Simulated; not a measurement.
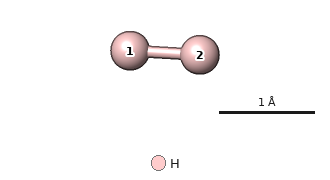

The input geometry (ball-and-stick view, seen at a tilt; atoms are numbered from 1 in the order of the input).

## Run report: H₂, geometry relaxation

H₂, computed with RKS PBE0-D4/def2-TZVP.

Figures and captions count atoms from 1; the log counts them from 0 in places.

**Input file**
```yaml
crystal:
  periodic: [false, false, false]
  atoms:
    - {symbol: H, position_ang: [-0.750938, 1.182802, 2.697719]}
    - {symbol: H, position_ang: [-1.360357, 1.061352, 2.283736]}
basis:
  gaussian: {orbitals: def2-TZVP}
hamiltonian: {xc: pbe0, dispersion: d4}
relax: {f_tol: 0.005, max_steps: 200}
```

Hardware: 4 threads of Arm Neoverse N1, 23 GiB of memory available, shared host.

Run as:
```bash
dft run in.yaml --threads 4 --pin off --events-out ev --progress --plain --max-ram 9574MiB
```

**Log**
```
Functional definition: PBE0
  name "PBE0"
  cite "Adamo & Barone, J. Chem. Phys. 110, 6158 (1999) doi:10.1063/1.478522"
  cite "Perdew, Burke & Ernzerhof, Phys. Rev. Lett. 77, 3865 (1996) doi:10.1103/PhysRevLett.77.3865"
  parent pbe
  parameter a = 0.25
  parameter kappa = 0.804
  parameter beta = 0.06672455060314922
  exchange = (1 - a)*pbe_x(kappa = kappa, mu = beta*pi^2/3) + a*exact_x
  correlation = pbe_c(beta = beta)
88 factors; their error is unknown
mean field evaluation 1: about -31.7044 eV, gradient 5.1e0 eV
mean field evaluation 2: about -31.7888 eV, gradient 7.4e-1 eV
mean field evaluation 4: about -31.7886 eV, gradient 6.0e-2 eV
mean field evaluation 8: about -31.7886 eV, gradient 1.7e-5 eV
mean field -31.78864695 eV, -1.1682112284 hartree, gradient 1.7e-5 eV, S^2 0.000000; 0 other end points of the search recorded, 0 dependent functions left out
the calculation of the forces begins
reference -31.78866282 eV, -1.1682118115 hartree; 1, 1 occupied and 11, 11 virtual orbitals, 88 factors
relax step   1: F+E_penalty+E_count = -31.79025368 eV  Δ(F+E_penalty+E_count) = +0.000e0 eV  max|allowed force component| = 1.643e-2 eV/Å  Δτ_max = 0.0000 Å  (15 SCF iters, accepted)
these checks for a lower state are left out or cut short: starts, cluster_reference, orbital_swaps, neighbouring_geometries, increment
88 factors; their error is unknown
mean field -31.78865275 eV, -1.1682114415 hartree, gradient 2.3e-5 eV, S^2 0.000000; 0 other end points of the search recorded, 0 dependent functions left out
the calculation of the forces begins
reference -31.78866861 eV, -1.1682120244 hartree; 1, 1 occupied and 11, 11 virtual orbitals, 88 factors
relax step   2: F+E_penalty+E_count = -31.79025929 eV  Δ(F+E_penalty+E_count) = -5.617e-6 eV  max|allowed force component| = 4.197e-4 eV/Å  Δτ_max = 0.0003 Å  (11 SCF iters, accepted)
88 factors; their error is unknown
mean field evaluation 16: about -31.7887 eV, gradient 2.3e-5 eV
mean field -31.78865275 eV, -1.1682114415 hartree, gradient 2.3e-5 eV, S^2 0.000000; 1 other end points of the search recorded, 0 dependent functions left out
the calculation of the forces begins
reference -31.78866861 eV, -1.1682120244 hartree; 1, 1 occupied and 11, 11 virtual orbitals, 88 factors
Total energy: -31.79027516 eV, -1.1682710638 hartree
Atom 0 at    -0.751160     1.182758     2.697568 Å, force    -0.000420    -0.000084    -0.000285 eV/Å
Atom 1 at    -1.360135     1.061396     2.283887 Å, force     0.000420     0.000084     0.000285 eV/Å
Dipole moment:    -0.000000    -0.000000    -0.000000 e Å
```

**Trajectory as extended XYZ (Å, eV, eV/Å), 2 frames, from step=1 to step=2**
```
2
Properties=species:S:1:pos:R:3:forces:R:3 step=1 energy=-31.79025
H    -0.7509    1.1828    2.6977   -0.0164  -0.0033  -0.0112
H    -1.3604    1.0614    2.2837    0.0164   0.0033   0.0112
2
Properties=species:S:1:pos:R:3:forces:R:3 step=2 energy=-31.79026
H    -0.7512    1.1828    2.6976   -0.0004  -0.0001  -0.0003
H    -1.3601    1.0614    2.2839    0.0004   0.0001   0.0003
```

**Summary**

```tsv
quantity	value
outcome	converged
total energy	−31.7903 eV
mean-field energy	−31.7887 eV
dispersion energy	−0.0016 eV
SCF solution under orbital rotations	stable
largest force (length of the vector) at the end	0.001 eV/Å
dipole moment	0.00 D
peak memory	0.53 GiB
```

Cost: the PBE0-D4/def2-TZVP relaxation behind this (2 atoms in its input) took 0.2 s of wall time on 4 threads of Arm Neoverse N1. The machine was shared, so the time is rough. The program was a development build.
